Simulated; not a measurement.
# C3H2Cl2: a spread of methods and bases

How do the results and run time of C3H2Cl2 respond when the settings are drawn wide?

Computed with an electronic-structure code, Gaussian basis. Level: the settings change from run to run.

**1. The relaxed structure**

An earlier PBE0-D4 in a triple-zeta def2 set relaxation fixed the geometry.

SMILES `ClC1=CC1Cl`, 7 atoms, charge 0, spin multiplicity 1.

Atoms are counted from 1 here; the program's logs count them from 0.

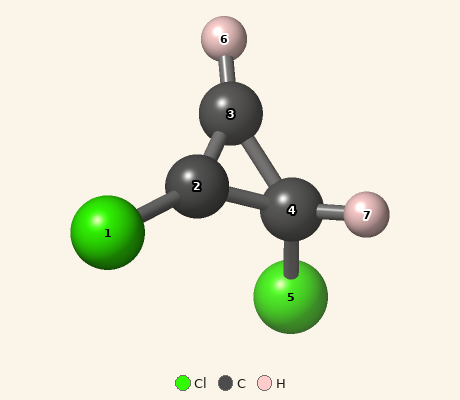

The geometry (chlorine green, carbon dark grey, hydrogen pink); atoms are numbered from 1 in the order of the file.

Coordinates:

```xyz
7

Cl   -1.90435   -1.54264   -0.33280
C    -0.53265   -0.64568   -0.01044
C     0.45966   -0.35635    0.76859
C     0.30939    0.44946   -0.46613
Cl   -0.28516    2.13759   -0.36687
H     1.02701   -0.48762    1.67336
H     0.98729    0.37714   -1.31141
```

**2. B2PLYP/def2-TZVPD**

Set apart from the defaults: charge -1, multiplicity 2, density fitting with def2-universal-jkfit.

in.yaml reads:

```yaml
crystal:
  periodic: [false, false, false]
  atoms:
    - {symbol: Cl, position_ang: [-1.904349, -1.542642, -0.332803]}
    - {symbol: C, position_ang: [-0.532647, -0.645677, -0.010441]}
    - {symbol: C, position_ang: [0.459662, -0.356346, 0.768586]}
    - {symbol: C, position_ang: [0.309395, 0.449457, -0.466126]}
    - {symbol: Cl, position_ang: [-0.285164, 2.137589, -0.366867]}
    - {symbol: H, position_ang: [1.027011, -0.487624, 1.673362]}
    - {symbol: H, position_ang: [0.987291, 0.377142, -1.311410]}
basis:
  gaussian: {orbitals: def2-TZVPD, fitting: {mean_field: def2-universal-jkfit}}
total_charge: -1
magnetization: {spin_polarized: true, initial_magnetization: 1}
hamiltonian: {xc: {name: B2PLYP}}
```

On the command line:

```bash
dft run in.yaml --threads 2 --pin off --events-out ev --progress --plain --max-ram 4352MiB
```

Output:

```text
Functional definition: B2PLYP
  name "B2PLYP"
  cite "Grimme, J. Chem. Phys. 124, 034108 (2006) doi:10.1063/1.2148954"
  cite "Becke, Phys. Rev. A 38, 3098 (1988) doi:10.1103/PhysRevA.38.3098"
  cite "Lee, Yang & Parr, Phys. Rev. B 37, 785 (1988) doi:10.1103/PhysRevB.37.785"
  parameter a = 0.53
  parameter c = 0.27
  exchange = (1 - a)*b88_x + a*exact_x
  correlation = (1 - c)*lyp_c + c*(mp2_os + mp2_ss)
517 factors; integrals over basis functions are off by at most 3.0e-1 eV
mean field evaluation 1: about -28165.7074 eV, gradient 2.7e1 eV
mean field evaluation 2: about -28165.7072 eV, gradient 2.7e1 eV
mean field evaluation 4: about -28168.8155 eV, gradient 8.9e0 eV
mean field evaluation 8: about -28169.3541 eV, gradient 2.5e-1 eV
mean field evaluation 16: about -28169.5283 eV, gradient 6.4e-1 eV
mean field evaluation 32: about -28169.4845 eV, gradient 4.2e-1 eV
mean field evaluation 64: about -28168.9597 eV, gradient 1.9e0 eV
mean field -28169.56781909 eV, -1035.2125233327 hartree, gradient 1.9e-6 eV, S^2 0.750273; 10 other end points of the search recorded, 0 dependent functions left out
13 core orbitals not correlated: weight in the atoms' cores, before any rotation towards them, 1.000 or more for the frozen orbitals, at most 0.000 for the correlated occupied ones
reference -28169.56796706 eV, -1035.2125287704 hartree; 15, 14 occupied and 193, 194 virtual orbitals, 517 factors
second order -28.62737598 eV of doubles, -0.00000000 eV of singles
Total energy: -28177.29735857 eV, -1035.4965786693 hartree
```

Wall time 47 s (2 threads of Arm Neoverse V1, shared host); peak memory 0.72 GiB.

⟨S²⟩ 0.750.

**3. wB97M-V/ANO-RCC-VTZP**

Set apart from the defaults: finite nuclei.

Edit in.yaml of step 2 so:

```diff
@@ -11,5 +11,4 @@
 basis:
-  gaussian: {orbitals: def2-TZVPD, fitting: {mean_field: def2-universal-jkfit}}
-total_charge: -1
-magnetization: {spin_polarized: true, initial_magnetization: 1}
-hamiltonian: {xc: {name: B2PLYP}}
+  gaussian: {orbitals: ANO-RCC-VTZP, nuclear_model: gaussian}
+hamiltonian: {xc: {name: wB97M-V}}
+output: {forces: true}
```

Launched as before.

Output, cut to the lines that bear on the results:

```text
Functional definition: wB97M-V
  name "wB97M-V"
  cite "Mardirossian & Head-Gordon, J. Chem. Phys. 144, 214110 (2016) doi:10.1063/1.4952647"
  cite "Becke, J. Chem. Phys. 107, 8554 (1997) doi:10.1063/1.475007"
  cite "Vydrov & Van Voorhis, J. Chem. Phys. 133, 244103 (2010) doi:10.1063/1.3521275"
  # Of w^i u^j: cxij and so on, Table III.
[...]
  gx(w, u) = 1 - cx + cx01*u + cx10*w
  gss(w, u) = css00 + css04*u^4 + css10*w + css20*w^2 + css43*w^4*u^3
  gos(w, u) = cos00 + cos10*w + (cos20 + cos21*u)*w^2 + (cos60 + cos61*u)*w^6
[...]
      + integral(e_c_pw_mod_opposite_spin*gos(b97_w_opposite, b97_u_opposite)) + vv10(b, c)
1407 factors; their error is unknown
312 factors; integrals over basis functions are off by at most 1.2e-5 eV
[...]
mean field -28264.30979239 eV, -1038.6942266329 hartree, gradient 5.0e-5 eV, S^2 0.000000; 0 other end points of the search recorded, 0 dependent functions left out
[...]
reference -28264.30986440 eV, -1038.6942292794 hartree; 27, 27 occupied and 159, 159 virtual orbitals, 1407 factors
Total energy: -28264.30986440 eV, -1038.6942292794 hartree
Relativity: scalar
Atom 0 at    -1.904349    -1.542642    -0.332803 Å, force    -0.298296    -0.194321    -0.074595 eV/Å
Atom 1 at    -0.532647    -0.645677    -0.010441 Å, force     0.394701     0.177166     0.250401 eV/Å
Atom 2 at     0.459662    -0.356346     0.768586 Å, force    -0.089572    -0.130749     0.122886 eV/Å
Atom 3 at     0.309395     0.449457    -0.466126 Å, force     0.216191    -0.024502    -0.307349 eV/Å
Atom 4 at    -0.285164     2.137589    -0.366867 Å, force    -0.075419     0.157460     0.028992 eV/Å
Atom 5 at     1.027011    -0.487624     1.673362 Å, force    -0.070238     0.009891    -0.115795 eV/Å
Atom 6 at     0.987291     0.377142    -1.311410 Å, force    -0.077368     0.005055     0.095460 eV/Å
Dipole moment:     0.235357    -0.409989     0.132664 e Å
```

Wall time 28 s (2 threads of Arm Neoverse V1, shared host); peak memory 0.78 GiB.

Largest force 0.500 eV/Å, dipole 2.36 D.

**4. B97/def2-TZVPD**

Options: atoms shaken by 0.08 Å.

in.yaml reads:

```yaml
crystal:
  periodic: [false, false, false]
  atoms:
    - {symbol: Cl, position_ang: [-1.929173, -1.652455, -0.328584]}
    - {symbol: C, position_ang: [-0.429180, -0.564120, -0.022929]}
    - {symbol: C, position_ang: [0.493987, -0.210120, 0.634266]}
    - {symbol: C, position_ang: [0.230967, 0.384297, -0.501549]}
    - {symbol: Cl, position_ang: [-0.229786, 2.161860, -0.298212]}
    - {symbol: H, position_ang: [1.201474, -0.267469, 1.609045]}
    - {symbol: H, position_ang: [0.930203, 0.339798, -1.084341]}
basis:
  gaussian: {orbitals: def2-TZVPD}
hamiltonian: {xc: {name: B97}}
output: {forces: true}
```

Same command.

Output, cut to the lines that bear on the results:

```text
Functional definition: B97
  name "B97"
  cite "Becke, J. Chem. Phys. 107, 8554 (1997) doi:10.1063/1.475007"
[...]
      + integral(e_c_pw_opposite_spin*poly(b97_u_opposite, cos0, cos1, cos2))
1216 factors; their error is unknown
[...]
mean field -28180.24746590 eV, -1035.6049931141 hartree, gradient 1.4e-5 eV, S^2 0.000000; 0 other end points of the search recorded, 0 dependent functions left out
[...]
reference -28180.24750950 eV, -1035.6049947162 hartree; 27, 27 occupied and 194, 194 virtual orbitals, 1216 factors
Total energy: -28180.24750950 eV, -1035.6049947162 hartree
Atom 0 at    -1.929173    -1.652455    -0.328584 Å, force     2.240796     1.548275     0.520033 eV/Å
Atom 1 at    -0.429180    -0.564120    -0.022929 Å, force   -14.453013   -11.733151    -1.083717 eV/Å
Atom 2 at     0.493987    -0.210120     0.634266 Å, force     8.934747    -2.234022    14.853541 eV/Å
Atom 3 at     0.230967     0.384297    -0.501549 Å, force    -1.301551    11.129451    -3.235222 eV/Å
Atom 4 at    -0.229786     2.161860    -0.298212 Å, force    -0.452129     0.710882    -0.405822 eV/Å
Atom 5 at     1.201474    -0.267469     1.609045 Å, force    -1.897827     0.246838    -2.791044 eV/Å
Atom 6 at     0.930203     0.339798    -1.084341 Å, force     6.928977     0.331728    -7.857770 eV/Å
Dipole moment:     0.445999    -0.400891     0.191773 e Å
```

Wall time 16 s (2 threads of Arm Neoverse V1, shared host); peak memory 0.63 GiB.

Largest force 18.648 eV/Å, dipole 3.02 D.

**5. wB97M-V/x2c-TZVPPall**

in.yaml reads:

```yaml
crystal:
  periodic: [false, false, false]
  atoms:
    - {symbol: Cl, position_ang: [-1.904349, -1.542642, -0.332803]}
    - {symbol: C, position_ang: [-0.532647, -0.645677, -0.010441]}
    - {symbol: C, position_ang: [0.459662, -0.356346, 0.768586]}
    - {symbol: C, position_ang: [0.309395, 0.449457, -0.466126]}
    - {symbol: Cl, position_ang: [-0.285164, 2.137589, -0.366867]}
    - {symbol: H, position_ang: [1.027011, -0.487624, 1.673362]}
    - {symbol: H, position_ang: [0.987291, 0.377142, -1.311410]}
basis:
  gaussian: {orbitals: x2c-TZVPPall}
hamiltonian: {xc: {name: wB97M-V}}
```

Same command.

Output, cut to the lines that bear on the results:

```text
Functional definition: wB97M-V
  name "wB97M-V"
  cite "Mardirossian & Head-Gordon, J. Chem. Phys. 144, 214110 (2016) doi:10.1063/1.4952647"
  cite "Becke, J. Chem. Phys. 107, 8554 (1997) doi:10.1063/1.475007"
  cite "Vydrov & Van Voorhis, J. Chem. Phys. 133, 244103 (2010) doi:10.1063/1.3521275"
  # Of w^i u^j: cxij and so on, Table III.
[...]
  gx(w, u) = 1 - cx + cx01*u + cx10*w
  gss(w, u) = css00 + css04*u^4 + css10*w + css20*w^2 + css43*w^4*u^3
  gos(w, u) = cos00 + cos10*w + (cos20 + cos21*u)*w^2 + (cos60 + cos61*u)*w^6
[...]
      + integral(e_c_pw_mod_opposite_spin*gos(b97_w_opposite, b97_u_opposite)) + vv10(b, c)
1252 factors; their error is unknown
239 factors; integrals over basis functions are off by at most 1.7e-5 eV
[...]
mean field -28263.77608049 eV, -1038.6746130826 hartree, gradient 2.5e-5 eV, S^2 0.000000; 0 other end points of the search recorded, 0 dependent functions left out
reference -28263.77612022 eV, -1038.6746145424 hartree; 27, 27 occupied and 178, 178 virtual orbitals, 1252 factors
Total energy: -28263.77612022 eV, -1038.6746145424 hartree
Relativity: scalar
```

Wall time 11 s (2 threads of Arm Neoverse V1, shared host); peak memory 0.49 GiB.

**6. RPA/def2-SVPD**

This run has relativity set to none, the search for lower states set to full.

Edit in.yaml of step 5 so:

```diff
@@ -11,3 +11,5 @@
 basis:
-  gaussian: {orbitals: x2c-TZVPPall}
-hamiltonian: {xc: {name: wB97M-V}}
+  gaussian: {orbitals: def2-SVPD}
+hamiltonian: {xc: {name: HF}, pseudopotentials: {relativity: none}}
+correlation: {method: rpa}
+scf: {lower_state_search: full}
```

Launched as before.

Output:

```text
Functional definition: HF
  name "HF"
  cite "Fock, Z. Phys. 61, 126 (1930) doi:10.1007/BF01340294"
  parent pbe
  exchange = exact_x
  correlation = 0
1255 factors; integrals over basis functions are off by at most 9.5e-4 eV
mean field evaluation 1: about -28115.4923 eV, gradient 2.2e1 eV
mean field evaluation 2: about -28115.8987 eV, gradient 2.2e1 eV
mean field evaluation 4: about -28117.5928 eV, gradient 3.9e0 eV
mean field evaluation 8: about -28117.6498 eV, gradient 2.7e-1 eV
mean field -28117.65049029 eV, -1033.3045966902 hartree, gradient 3.3e-6 eV, S^2 0.000000; 0 other end points of the search recorded, 0 dependent functions left out
13 core orbitals not correlated: weight in the atoms' cores, before any rotation towards them, 1.000 or more for the frozen orbitals, at most 0.000 for the correlated occupied ones
reference -28117.65049029 eV, -1033.3045966902 hartree; 14, 14 occupied and 103, 103 virtual orbitals, 1255 factors
Total energy: -28138.54985051 eV, -1034.0726340122 hartree
```

Wall time 2.2 s (2 threads of Arm Neoverse V1, shared host).

**7. CAM-B3LYP/6-31++G****

Options: D3(BJ) dispersion.

Edit in.yaml of step 6 so:

```diff
@@ -11,5 +11,3 @@
 basis:
-  gaussian: {orbitals: def2-SVPD}
-hamiltonian: {xc: {name: HF}, pseudopotentials: {relativity: none}}
-correlation: {method: rpa}
-scf: {lower_state_search: full}
+  gaussian: {orbitals: "6-31++G**"}
+hamiltonian: {xc: {name: CAM-B3LYP}, dispersion: d3bj}
```

The command is unchanged.

Output, cut to the lines that bear on the results:

```text
Functional definition: CAM-B3LYP
  name "CAM-B3LYP"
  cite "Yanai, Tew & Handy, Chem. Phys. Lett. 393, 51 (2004) doi:10.1016/j.cplett.2004.06.011"
  cite "Iikura, Tsuneda, Yanai & Hirao, J. Chem. Phys. 115, 3540 (2001) doi:10.1063/1.1383587"
  cite "Becke, Phys. Rev. A 38, 3098 (1988) doi:10.1103/PhysRevA.38.3098"
  cite "Lee, Yang & Parr, Phys. Rev. B 37, 785 (1988) doi:10.1103/PhysRevB.37.785"
  cite "Vosko, Wilk & Nusair, Can. J. Phys. 58, 1200 (1980) doi:10.1139/p80-159"
[...]
  # Exact exchange under (alpha + beta erf(omega r))/r, Becke's under what is left of 1/r.
[...]
1208 factors; their error is unknown
310 factors; integrals over basis functions are off by at most 1.7e-5 eV
[...]
mean field -28184.37277904 eV, -1035.7565955756 hartree, gradient 6.0e-5 eV, S^2 0.000000; 0 other end points of the search recorded, 0 dependent functions left out
reference -28184.37292577 eV, -1035.7566009678 hartree; 27, 27 occupied and 88, 88 virtual orbitals, 1208 factors
Total energy: -28184.52239207 eV, -1035.7620937533 hartree
```

Wall time 2.5 s (2 threads of Arm Neoverse V1, shared host).

**8. RPA/def2-mTZVP**

Options: atoms shaken by 0.08 Å, correlated electrons set to outside_noble_gas.

in.yaml reads:

```yaml
crystal:
  periodic: [false, false, false]
  atoms:
    - {symbol: Cl, position_ang: [-2.016782, -1.681172, -0.437239]}
    - {symbol: C, position_ang: [-0.749524, -0.680020, -0.044057]}
    - {symbol: C, position_ang: [0.466704, -0.243973, 0.910914]}
    - {symbol: C, position_ang: [0.321680, 0.414447, -0.616199]}
    - {symbol: Cl, position_ang: [-0.253042, 2.193296, -0.214082]}
    - {symbol: H, position_ang: [0.853837, -0.466555, 1.704582]}
    - {symbol: H, position_ang: [1.015048, 0.449140, -1.235823]}
basis:
  gaussian: {orbitals: def2-mTZVP}
hamiltonian: {xc: {name: PBE}}
correlation: {method: rpa, electrons: outside_noble_gas}
```

Launched as before.

Output, cut to the lines that bear on the results:

```text
Functional definition: PBE
  name "PBE"
  cite "Perdew, Burke & Ernzerhof, Phys. Rev. Lett. 77, 3865 (1996) doi:10.1103/PhysRevLett.77.3865"
  parent pbe
[...]
966 factors; integrals over basis functions are off by at most 1.1e-3 eV
[...]
mean field -28169.52339006 eV, -1035.2108905959 hartree, gradient 2.3e-6 eV, S^2 0.000000; 0 other end points of the search recorded, 0 dependent functions left out
13 core orbitals not correlated: weight in the atoms' cores, before any rotation towards them, 1.000 or more for the frozen orbitals, at most 0.000 for the correlated occupied ones
reference -28122.15394026 eV, -1033.4700954241 hartree; 14, 14 occupied and 80, 80 virtual orbitals, 966 factors
Total energy: -28152.27453079 eV, -1034.5770067094 hartree
```

Wall time 2.5 s (2 threads of Arm Neoverse V1, shared host).

**9. wB97/aug-cc-pVDZ**

Set apart from the defaults: coordinates scaled by 1.12, high accuracy.

in.yaml reads:

```yaml
crystal:
  periodic: [false, false, false]
  atoms:
    - {symbol: Cl, position_ang: [-2.132871, -1.727759, -0.372739]}
    - {symbol: C, position_ang: [-0.596565, -0.723158, -0.011694]}
    - {symbol: C, position_ang: [0.514822, -0.399107, 0.860816]}
    - {symbol: C, position_ang: [0.346522, 0.503392, -0.522062]}
    - {symbol: Cl, position_ang: [-0.319384, 2.394100, -0.410892]}
    - {symbol: H, position_ang: [1.150253, -0.546139, 1.874165]}
    - {symbol: H, position_ang: [1.105766, 0.422399, -1.468779]}
basis:
  gaussian: {orbitals: aug-cc-pVDZ}
hamiltonian: {xc: {name: wB97}}
accuracy: high
output: {forces: true}
```

The command is unchanged.

Output, cut to the lines that bear on the results:

```text
Functional definition: wB97
  name "wB97"
  cite "Chai & Head-Gordon, J. Chem. Phys. 128, 084106 (2008) doi:10.1063/1.2834918"
  cite "Becke, J. Chem. Phys. 107, 8554 (1997) doi:10.1063/1.475007"
[...]
  # The coefficients of nought are those of the uniform gas.
[...]
      + integral(e_c_pw_opposite_spin*poly(b97_u_opposite, 1, cos1, cos2, cos3, cos4))
2761 factors; integrals over basis functions are off by at most 3.3e-9 eV
841 factors; integrals over basis functions are off by at most 1.8e-9 eV
[...]
mean field -28183.93084187 eV, -1035.7403546842 hartree, gradient 6.3e-8 eV, S^2 0.000000; 0 other end points of the search recorded, 0 dependent functions left out
[...]
reference -28183.93083988 eV, -1035.7403546112 hartree; 27, 27 occupied and 114, 114 virtual orbitals, 2761 factors
Total energy: -28183.93083988 eV, -1035.7403546112 hartree
Atom 0 at    -2.132871    -1.727759    -0.372739 Å, force     3.015180     1.923709     0.764171 eV/Å
Atom 1 at    -0.596565    -0.723158    -0.011694 Å, force     4.205315     2.617904     1.936300 eV/Å
Atom 2 at     0.514822    -0.399107     0.860816 Å, force    -3.673526     0.045591    -3.901502 eV/Å
Atom 3 at     0.346522     0.503392    -0.522062 Å, force    -0.767681    -2.391354     1.507012 eV/Å
Atom 4 at    -0.319384     2.394100    -0.410892 Å, force     0.988812    -2.922150    -0.092530 eV/Å
Atom 5 at     1.150253    -0.546139     1.874165 Å, force    -1.732315     0.362180    -2.685691 eV/Å
Atom 6 at     1.105766     0.422399    -1.468779 Å, force    -2.035786     0.364120     2.472240 eV/Å
Dipole moment:     0.385770    -0.456400     0.172229 e Å
```

Wall time 32 s (2 threads of Arm Neoverse V1, shared host); peak memory 0.86 GiB.

Largest force 5.359 eV/Å, dipole 2.99 D.

**10. The runs in one table**

```csv
level,charge,multiplicity,geometry,functions,energy (eV),time
B2PLYP/def2-TZVPD,-1,2,relaxed,221,-28177.297,47 s
wB97M-V/ANO-RCC-VTZP,0,1,relaxed,186,-28264.310,28 s
B97/def2-TZVPD,0,1,shaken,221,-28180.248,16 s
wB97M-V/x2c-TZVPPall,0,1,relaxed,205,-28263.776,11 s
RPA/def2-SVPD,0,1,relaxed,130,-28138.550,2.2 s
CAM-B3LYP/6-31++G**,0,1,relaxed,115,-28184.522,2.5 s
RPA/def2-mTZVP,0,1,shaken,107,-28152.275,2.5 s
wB97/aug-cc-pVDZ,0,1,scaled,141,-28183.931,32 s
```

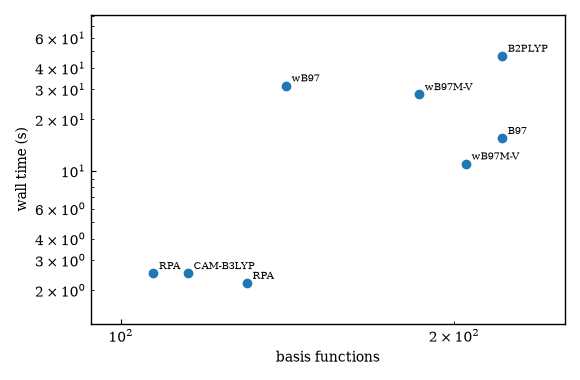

Wall time against the number of basis functions (shared host).

**11. Outcome**

| quantity | value |
| --- | --- |
| runs | 8 |
| quickest | RPA/def2-SVPD, 2.2 s |
| slowest | B2PLYP/def2-TZVPD, 47 s |
| spread of total energies, same state and geometry | 125.8 eV |

Run time spans a factor of 21, from RPA/def2-SVPD to B2PLYP/def2-TZVPD. The jobs differ in tasks and options as well as level. Total energies at one charge and spin differ by 126 eV between levels, so only differences within one level mean anything. Some of these runs are scalar-relativistic and others not, which shifts the totals of all-electron atoms past neon by eV; core potentials, where a basis has them, take the core out of the total altogether. At the PBE0-D4/def2-TZVP geometry and in the same state, runs without warnings or point charges leave forces up to 0.50 eV/Å (wB97M-V/ANO-RCC-VTZP), against 18.6 eV/Å where the atoms were moved.
